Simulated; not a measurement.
# Single-point calculation, with input and output: C$_{2}$H$_{2}$F (charge +1)

System: C$_{2}$H$_{2}$F, charge +1.
Method: RKS PBE-D4/def2-TZVPP.

The geometry comes from this level: PBE0-D4/def2-TZVP.

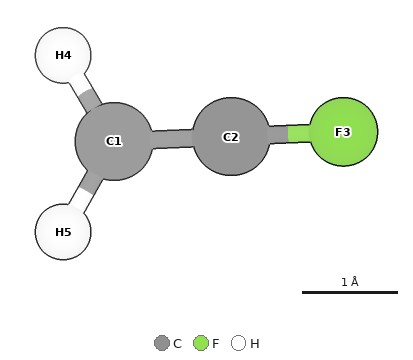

*The input geometry (ball-and-stick view, seen at a tilt; atoms are numbered from 1 in the order of the input).*

Bond lengths as drawn: C–C 1.26 Å, C–F 1.20 Å and C–H 1.10 Å.

## Input
```yaml
crystal:
  periodic: [false, false, false]
  atoms:
    - {symbol: C, position_ang: [-0.226627, 0.278491, -0.383887]}
    - {symbol: C, position_ang: [0.316245, -0.388584, 0.535629]}
    - {symbol: F, position_ang: [0.835470, -1.026620, 1.415129]}
    - {symbol: H, position_ang: [-0.493143, -0.208807, -1.329184]}
    - {symbol: H, position_ang: [-0.431945, 1.345519, -0.237688]}
basis:
  gaussian: {orbitals: def2-TZVPP}
total_charge: 1
hamiltonian: {xc: pbe, dispersion: d4}
```

Hardware: 2 threads of Arm Neoverse V1, 23 GiB of memory available, shared host.

Launch command:
```bash
dft run in.yaml --threads 2 --pin off --events-out ev --progress --plain --max-ram 4352MiB
```

## What the program printed
```
Functional definition: PBE
  name "PBE"
  cite "Perdew, Burke & Ernzerhof, Phys. Rev. Lett. 77, 3865 (1996) doi:10.1103/PhysRevLett.77.3865"
  parent pbe
  parameter kappa = 0.804
  parameter beta = 0.06672455060314922
  exchange = pbe_x(kappa = kappa, mu = beta*pi^2/3)
  correlation = pbe_c(beta = beta)
634 factors; their error is unknown
mean field evaluation 1: about -4798.4919 eV, gradient 7.6e1 eV
mean field evaluation 2: about -4790.6141 eV, gradient 1.0e2 eV
mean field evaluation 4: about -4808.2055 eV, gradient 4.7e0 eV
mean field evaluation 8: about -4808.2442 eV, gradient 3.8e-1 eV
mean field -4808.24440137 eV, -176.6997226052 hartree, gradient 2.2e-5 eV, S^2 0.000000; 0 other end points of the search recorded, 0 dependent functions left out
reference -4808.24442777 eV, -176.6997235756 hartree; 11, 11 occupied and 110, 110 virtual orbitals, 634 factors
Total energy: -4808.28000793 eV, -176.7010311223 hartree
```

## Key numbers

| quantity | value |
| --- | --- |
| outcome | converged |
| total energy | −4808.2800 eV |
| mean-field energy | −4808.2444 eV |
| dispersion energy | −0.0356 eV |
| SCF solution under orbital rotations | stable |
| wall time | 0.7 s (CPU time 1.2 s) |
| peak memory | 0.1 GiB |
